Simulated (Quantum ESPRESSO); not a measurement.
# BP: band edges, effective masses and transport, part 3 of 5

Wanted: the gap, valleys, effective masses and constant-relaxation-time transport of BP.

Quantum ESPRESSO 7.5; DFT LDA, scalar-relativistic, plane waves, GBRV ultrasoft pseudopotentials.

So far, gap on the ground-state mesh (eV): step 2 (a first look on a coarse mesh) 1.30; step 3 (ground state) 1.19.

## 4. Band mesh and path

Transport needs the bands over the whole zone. They are solved at fixed density on 22×22×22 points, with empty bands.

The input, nscf.in:

```
 &control
  verbosity = 'high'
    calculation='nscf',
    prefix='x',
    outdir='./tmp',
    pseudo_dir='./pseudo',
 /
 &system
  nbnd = 12
    ibrav=0,
    nat=2,
    ntyp=2,
    ecutwfc=40.0,
    ecutrho=240.0,
    occupations='fixed',
 /
 &electrons
  diago_full_acc = .true.
  diago_thr_init = 1.0d-9
    conv_thr=1.0d-12,
    mixing_beta=0.7,
    electron_maxstep=100,
 /
ATOMIC_SPECIES
 B      10.8100  B.upf
 P      30.9738  P.upf
CELL_PARAMETERS angstrom
     0.000000000    2.269000000    2.269000000
     2.269000000    0.000000000    2.269000000
     2.269000000    2.269000000    0.000000000
ATOMIC_POSITIONS crystal
 B      0.000000000   0.000000000   0.000000000
 P      0.250000000   0.250000000   0.250000000
K_POINTS automatic
 22 22 22 0 0 0
```

The run is started by

```bash
$ OMP_NUM_THREADS=1 mpirun -n 4 pw.x -nk 4 -in nscf.in > nscf.out
```

Log:

```text
[banner, memory and clock lines left out]
Program PWSCF v.7.5

     Atomic positions and unit cell read from directory:
     ./tmp/x.save/

     Message from routine setup:
     using ibrav=0 with symmetry is DISCOURAGED, use correct ibrav instead

     G-vector sticks info

     bravais-lattice index     =            0
     lattice parameter (alat)  =       6.0638  a.u.
     unit-cell volume          =     157.6631 (a.u.)^3
     number of atoms/cell      =            2
     number of atomic types    =            2
     number of electrons       =         8.00
     number of Kohn-Sham states=           12
     kinetic-energy cutoff     =      40.0000  Ry
     charge density cutoff     =     240.0000  Ry
     Exchange-correlation=  SLA  PZ   NOGX NOGC
                           (   1   1   0   0   0   0   0)

     celldm(1)=   6.063849  celldm(2)=   0.000000  celldm(3)=   0.000000
     celldm(4)=   0.000000  celldm(5)=   0.000000  celldm(6)=   0.000000

     crystal axes: (cart. coord. in units of alat)
               a(1) = (   0.000000   0.707107   0.707107 )
               a(2) = (   0.707107   0.000000   0.707107 )
               a(3) = (   0.707107   0.707107   0.000000 )

     reciprocal axes: (cart. coord. in units 2 pi/alat)
               b(1) = ( -0.707107  0.707107  0.707107 )
               b(2) = (  0.707107 -0.707107  0.707107 )
               b(3) = (  0.707107  0.707107 -0.707107 )

     PseudoPot. # 1 for B  read from file:
     ./pseudo/B.upf
     Pseudo is Ultrasoft + core correction, Zval =  3.0
     Using radial grid of  781 points,  4 beta functions with:
                l(1) =   0
                l(2) =   0
                l(3) =   1
                l(4) =   1
     Q(r) pseudized with  8 coefficients,  rinner =    1.100   1.100   1.100

     PseudoPot. # 2 for P  read from file:
     ./pseudo/P.upf
     Pseudo is Ultrasoft + core correction, Zval =  5.0
     Using radial grid of  903 points,  6 beta functions with:
                l(1) =   0
                l(2) =   0
                l(3) =   1
                l(4) =   1
                l(5) =   2
                l(6) =   2
     Q(r) pseudized with  8 coefficients,  rinner =    1.300   1.300   1.300
                                                       1.300   1.300

     atomic species   valence    mass     pseudopotential
     B                 3.00    10.81000     B ( 1.00)
     P                 5.00    30.97380     P ( 1.00)

     24 Sym. Ops. (no inversion) found

   Cartesian axes

     site n.     atom                  positions (alat units)
         1        B      tau(   1) = (   0.0000000   0.0000000   0.0000000  )
         2        P      tau(   2) = (   0.3535534   0.3535534   0.3535534  )

   Crystallographic axes

     site n.     atom                  positions (cryst. coord.)
         1        B      tau(   1) = (  0.0000000  0.0000000  0.0000000  )
         2        P      tau(   2) = (  0.2500000  0.2500000  0.2500000  )

     number of k points=   328
                       cart. coord. in units 2pi/alat
        k(    1) = (   0.0000000   0.0000000   0.0000000), wk =   0.0001878
        k(    2) = (   0.0321412   0.0321412  -0.0321412), wk =   0.0015026
        k(    3) = (   0.0642824   0.0642824  -0.0642824), wk =   0.0015026
        k(    4) = (   0.0964237   0.0964237  -0.0964237), wk =   0.0015026
        k(    5) = (   0.1285649   0.1285649  -0.1285649), wk =   0.0015026
        k(    6) = (   0.1607061   0.1607061  -0.1607061), wk =   0.0015026
        [...]

                       cryst. coord.
        k(    1) = (   0.0000000   0.0000000   0.0000000), wk =   0.0001878
        k(    2) = (   0.0000000   0.0000000   0.0454545), wk =   0.0015026
        k(    3) = (   0.0000000   0.0000000   0.0909091), wk =   0.0015026
        k(    4) = (   0.0000000   0.0000000   0.1363636), wk =   0.0015026
        k(    5) = (   0.0000000   0.0000000   0.1818182), wk =   0.0015026
        k(    6) = (  -0.0000000  -0.0000000   0.2272727), wk =   0.0015026
        [...]

     Dense  grid:     9841 G-vectors     FFT dimensions: (  30,  30,  30)

     Smooth grid:     5329 G-vectors     FFT dimensions: (  25,  25,  25)

     Dynamical RAM for                 wfc:       0.12 MB

     Dynamical RAM for     wfc (w. buffer):       0.12 MB

     Dynamical RAM for           str. fact:       0.30 MB

     Dynamical RAM for           local pot:       0.00 MB

     Dynamical RAM for          nlocal pot:       0.27 MB

     Dynamical RAM for                qrad:       2.49 MB

     Dynamical RAM for          rho,v,vnew:       1.07 MB

     Dynamical RAM for           G-vectors:       0.60 MB

     Dynamical RAM for          h,s,v(r/c):       0.03 MB

     Dynamical RAM for          <psi|beta>:       0.00 MB

     Dynamical RAM for                 psi:       0.25 MB

     Dynamical RAM for                hpsi:       0.25 MB

     Dynamical RAM for                spsi:       0.25 MB

     Dynamical RAM for      wfcinit/wfcrot:       0.25 MB

     Dynamical RAM for           addusdens:       7.13 MB

     The potential is recalculated from file :
     ./tmp/x.save/charge-density

     Starting wfcs are    8 randomized atomic wfcs +    4 random wfcs

     Band Structure Calculation
     Davidson diagonalization with overlap

     Computing kpt #:     1  of    82 on this pool

     Computing kpt #:     2  of    82 on this pool

     Computing kpt #:     3  of    82 on this pool

     Computing kpt #:     4  of    82 on this pool

     Computing kpt #:     5  of    82 on this pool

     Computing kpt #:     6  of    82 on this pool

     Computing kpt #:     7  of    82 on this pool

     Computing kpt #:     8  of    82 on this pool

     Computing kpt #:     9  of    82 on this pool

     Computing kpt #:    10  of    82 on this pool

     Computing kpt #:    11  of    82 on this pool

     Computing kpt #:    12  of    82 on this pool

     Computing kpt #:    13  of    82 on this pool

     Computing kpt #:    14  of    82 on this pool

     Computing kpt #:    15  of    82 on this pool

     Computing kpt #:    16  of    82 on this pool

[...]
Computing kpt #:    75  of    82 on this pool

     Computing kpt #:    76  of    82 on this pool

     Computing kpt #:    77  of    82 on this pool

     Computing kpt #:    78  of    82 on this pool

     Computing kpt #:    79  of    82 on this pool

     Computing kpt #:    80  of    82 on this pool

     Computing kpt #:    81  of    82 on this pool

     Computing kpt #:    82  of    82 on this pool

     ethr =  1.00E-09,  avg # of iterations = 63.0

     End of band structure calculation

          k = 0.0000 0.0000 0.0000 (   645 PWs)   bands (ev):

    -6.3866   9.0136   9.0136   9.0136  12.3873  12.3873  12.3873  16.3714
    20.2761  21.0604  21.0604  24.5422

          k = 0.0321 0.0321-0.0321 (   658 PWs)   bands (ev):

    -6.3493   8.6930   8.9451   8.9451  12.4812  12.4812  12.5232  16.4817
    20.4004  20.8698  20.8698  24.4332

          k = 0.0643 0.0643-0.0643 (   673 PWs)   bands (ev):

    -6.2378   7.9095   8.7649   8.7649  12.7302  12.7302  12.7686  16.7988
    20.4595  20.4595  20.7482  24.1861

          k = 0.0964 0.0964-0.0964 (   667 PWs)   bands (ev):

    -6.0528   6.9101   8.5238   8.5238  12.9396  13.0603  13.0603  17.2667
    20.0589  20.0589  21.2234  23.9926

     [... levels at further points cut ...]
          k =-0.7071 0.3214-0.0000 (   684 PWs)   bands (ev):

    -1.2860   1.0615   3.3522   3.5433  14.0690  15.1425  16.6455  16.7024
    21.6524  24.9899  25.1984  29.5189

     highest occupied, lowest unoccupied level (ev):     9.0136   10.1953

     XML data file, pseudopotentials, collected wavefunctions
```

Wall time 12 s (4 MPI ranks of Intel Xeon Platinum 8375C at 2.90GHz (Ice Lake), shared host); peak memory 0.08 GiB; 46 s of CPU time.

Numbers from this step:

```yaml
gap_on_the_band_mesh: 1.182 eV
```

## 5. Bands along a path

Eigenvalues along a path through the zone show the dispersion between the points of the mesh.

A path through the symmetry points, for the eye.

bands.in, as its differences from nscf.in of step 4:

```diff
@@ -2,3 +2,3 @@
   verbosity = 'high'
-    calculation='nscf',
+    calculation='bands',
     prefix='x',
@@ -33,3 +33,12 @@
  P      0.250000000   0.250000000   0.250000000
-K_POINTS automatic
- 22 22 22 0 0 0
+K_POINTS crystal
+ 50
+   0.000000000  0.000000000  0.000000000 1
+  -0.062500000 -0.062500000  0.000000000 1
+  -0.125000000 -0.125000000  0.000000000 1
+  -0.187500000 -0.187500000  0.000000000 1
+  -0.250000000 -0.250000000  0.000000000 1
+  -0.312500000 -0.312500000  0.000000000 1
+  -0.375000000 -0.375000000  0.000000000 1
+  -0.437500000 -0.437500000  0.000000000 1
+      [... 42 more points cut here ...]
```

The run is started by

```bash
$ OMP_NUM_THREADS=1 mpirun -n 4 pw.x -nk 4 -in bands.in > bands.out
```

Log:

```text
[banner, memory and clock lines left out]
Program PWSCF v.7.5

     Atomic positions and unit cell read from directory:
     ./tmp/x.save/

     Message from routine setup:
     using ibrav=0 with symmetry is DISCOURAGED, use correct ibrav instead

     G-vector sticks info

     bravais-lattice index     =            0
     lattice parameter (alat)  =       6.0638  a.u.
     unit-cell volume          =     157.6631 (a.u.)^3
     number of atoms/cell      =            2
     number of atomic types    =            2
     number of electrons       =         8.00
     number of Kohn-Sham states=           12
     kinetic-energy cutoff     =      40.0000  Ry
     charge density cutoff     =     240.0000  Ry
     Exchange-correlation=  SLA  PZ   NOGX NOGC
                           (   1   1   0   0   0   0   0)

     celldm(1)=   6.063849  celldm(2)=   0.000000  celldm(3)=   0.000000
     celldm(4)=   0.000000  celldm(5)=   0.000000  celldm(6)=   0.000000

     crystal axes: (cart. coord. in units of alat)
               a(1) = (   0.000000   0.707107   0.707107 )
               a(2) = (   0.707107   0.000000   0.707107 )
               a(3) = (   0.707107   0.707107   0.000000 )

     reciprocal axes: (cart. coord. in units 2 pi/alat)
               b(1) = ( -0.707107  0.707107  0.707107 )
               b(2) = (  0.707107 -0.707107  0.707107 )
               b(3) = (  0.707107  0.707107 -0.707107 )

     PseudoPot. # 1 for B  read from file:
     ./pseudo/B.upf
     Pseudo is Ultrasoft + core correction, Zval =  3.0
     Using radial grid of  781 points,  4 beta functions with:
                l(1) =   0
                l(2) =   0
                l(3) =   1
                l(4) =   1
     Q(r) pseudized with  8 coefficients,  rinner =    1.100   1.100   1.100

     PseudoPot. # 2 for P  read from file:
     ./pseudo/P.upf
     Pseudo is Ultrasoft + core correction, Zval =  5.0
     Using radial grid of  903 points,  6 beta functions with:
                l(1) =   0
                l(2) =   0
                l(3) =   1
                l(4) =   1
                l(5) =   2
                l(6) =   2
     Q(r) pseudized with  8 coefficients,  rinner =    1.300   1.300   1.300
                                                       1.300   1.300

     atomic species   valence    mass     pseudopotential
     B                 3.00    10.81000     B ( 1.00)
     P                 5.00    30.97380     P ( 1.00)

     24 Sym. Ops. (no inversion) found

   Cartesian axes

     site n.     atom                  positions (alat units)
         1        B      tau(   1) = (   0.0000000   0.0000000   0.0000000  )
         2        P      tau(   2) = (   0.3535534   0.3535534   0.3535534  )

   Crystallographic axes

     site n.     atom                  positions (cryst. coord.)
         1        B      tau(   1) = (  0.0000000  0.0000000  0.0000000  )
         2        P      tau(   2) = (  0.2500000  0.2500000  0.2500000  )

     number of k points=    50
                       cart. coord. in units 2pi/alat
        k(    1) = (   0.0000000   0.0000000   0.0000000), wk =   0.0400000
        k(    2) = (   0.0000000   0.0000000  -0.0883883), wk =   0.0400000
        k(    3) = (   0.0000000   0.0000000  -0.1767767), wk =   0.0400000
        k(    4) = (   0.0000000   0.0000000  -0.2651650), wk =   0.0400000
        k(    5) = (   0.0000000   0.0000000  -0.3535534), wk =   0.0400000
        k(    6) = (  -0.0000000  -0.0000000  -0.4419417), wk =   0.0400000
        [...]

                       cryst. coord.
        k(    1) = (   0.0000000   0.0000000   0.0000000), wk =   0.0400000
        k(    2) = (  -0.0625000  -0.0625000   0.0000000), wk =   0.0400000
        k(    3) = (  -0.1250000  -0.1250000   0.0000000), wk =   0.0400000
        k(    4) = (  -0.1875000  -0.1875000   0.0000000), wk =   0.0400000
        k(    5) = (  -0.2500000  -0.2500000   0.0000000), wk =   0.0400000
        k(    6) = (  -0.3125000  -0.3125000  -0.0000000), wk =   0.0400000
        [...]

     Dense  grid:     9841 G-vectors     FFT dimensions: (  30,  30,  30)

     Smooth grid:     5329 G-vectors     FFT dimensions: (  25,  25,  25)

     Dynamical RAM for                 wfc:       0.12 MB

     Dynamical RAM for     wfc (w. buffer):       0.12 MB

     Dynamical RAM for           str. fact:       0.30 MB

     Dynamical RAM for           local pot:       0.00 MB

     Dynamical RAM for          nlocal pot:       0.27 MB

     Dynamical RAM for                qrad:       2.49 MB

     Dynamical RAM for          rho,v,vnew:       1.07 MB

     Dynamical RAM for           G-vectors:       0.60 MB

     Dynamical RAM for          h,s,v(r/c):       0.03 MB

     Dynamical RAM for          <psi|beta>:       0.00 MB

     Dynamical RAM for                 psi:       0.25 MB

     Dynamical RAM for                hpsi:       0.25 MB

     Dynamical RAM for                spsi:       0.25 MB

     Dynamical RAM for      wfcinit/wfcrot:       0.25 MB

     Dynamical RAM for           addusdens:       7.13 MB

     The potential is recalculated from file :
     ./tmp/x.save/charge-density

     Starting wfcs are    8 randomized atomic wfcs +    4 random wfcs

     Band Structure Calculation
     Davidson diagonalization with overlap

     Computing kpt #:     1  of    13 on this pool

     Computing kpt #:     2  of    13 on this pool

     Computing kpt #:     3  of    13 on this pool

     Computing kpt #:     4  of    13 on this pool

     Computing kpt #:     5  of    13 on this pool

     Computing kpt #:     6  of    13 on this pool

     Computing kpt #:     7  of    13 on this pool

     Computing kpt #:     8  of    13 on this pool

     Computing kpt #:     9  of    13 on this pool

     Computing kpt #:    10  of    13 on this pool

     Computing kpt #:    11  of    13 on this pool

     Computing kpt #:    12  of    13 on this pool

     Computing kpt #:    13  of    13 on this pool

     ethr =  1.00E-09,  avg # of iterations = 60.4

     End of band structure calculation

          k = 0.0000 0.0000 0.0000 (   645 PWs)   bands (ev):

    -6.3866   9.0136   9.0136   9.0136  12.3873  12.3873  12.3873  16.3714
    20.2761  21.0604  21.0604  24.5422

          k = 0.0000 0.0000-0.0884 (   665 PWs)   bands (ev):

    -6.2927   8.6272   8.6272   8.6955  12.1939  12.8754  12.8754  16.5980
    20.1942  20.5917  21.1600  24.7259

          k = 0.0000 0.0000-0.1768 (   665 PWs)   bands (ev):

    -6.0120   7.8399   7.8399   7.8565  11.7466  13.9633  13.9633  16.5716
    19.3299  21.4517  21.4574  25.2750

          k = 0.0000 0.0000-0.2652 (   677 PWs)   bands (ev):

    -5.5480   6.7004   7.0172   7.0172  11.2356  15.2734  15.2734  15.3562
    19.9193  21.9458  22.6964  26.1744

     [... levels at further points cut ...]
          k = 0.0000 0.0000-0.7071 (   692 PWs)   bands (ev):

    -1.5607   0.5264   4.9057   4.9057  10.3156  10.5556  20.9624  20.9624
    23.9961  25.4719  26.7716  26.7716

     XML data file, pseudopotentials, collected wavefunctions
```

Run time: 2.7 s. Hardware: 4 MPI ranks; peak memory 0.08 GiB.

Electronic bands along the path, in eV, zero at the Fermi or highest occupied level of the dense run; v1 is the highest filled band, c1 the lowest empty one:

| point | v3 | v2 | v1 | c1 | c2 | c3 |
| --- | --- | --- | --- | --- | --- | --- |
| Γ | 0.00 | 0.00 | 0.00 | 3.37 | 3.37 | 3.37 |
| X | -8.49 | -4.11 | -4.11 | 1.30 | 1.54 | 11.95 |
| U | -8.06 | -6.25 | -3.50 | 2.08 | 5.91 | 9.63 |
| jump to K | -8.06 | -6.25 | -3.50 | 2.08 | 5.91 | 9.63 |
| Γ | 0.00 | 0.00 | 0.00 | 3.37 | 3.37 | 3.37 |
| L | -9.01 | -1.75 | -1.75 | 3.77 | 4.67 | 4.67 |
| W | -7.94 | -5.69 | -5.49 | 5.24 | 6.65 | 7.16 |
| X | -8.49 | -4.11 | -4.11 | 1.30 | 1.54 | 11.95 |

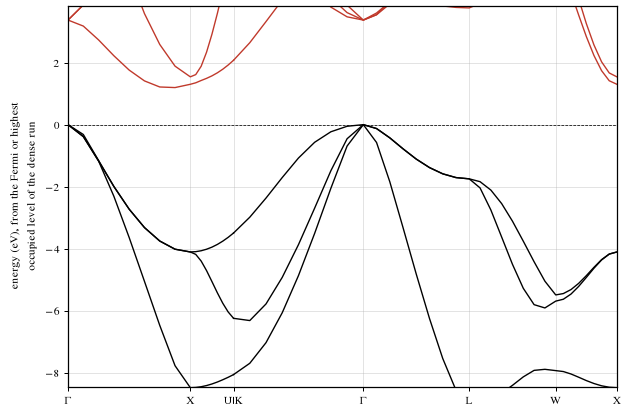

Electronic bands along the path; lines of filled and empty bands in two colours.

The path shows an indirect gap of 1.20 eV (valence top at Γ, conduction bottom between Γ and X). The least direct gap is 3.37 eV.

[end of part 3 of 5]

[Launcher and loader lines and one remark on files are left out of these logs.]

[Logs are printed without paths, hosts, clocks, repeated set-up lines and the standing remarks that a program may print on its own settings, such as how far it seeks lower states.]

[Hosts, paths, dates, database ids (printed as entryN), source tags and the programs' standing remarks are cut or masked in the printed files.]
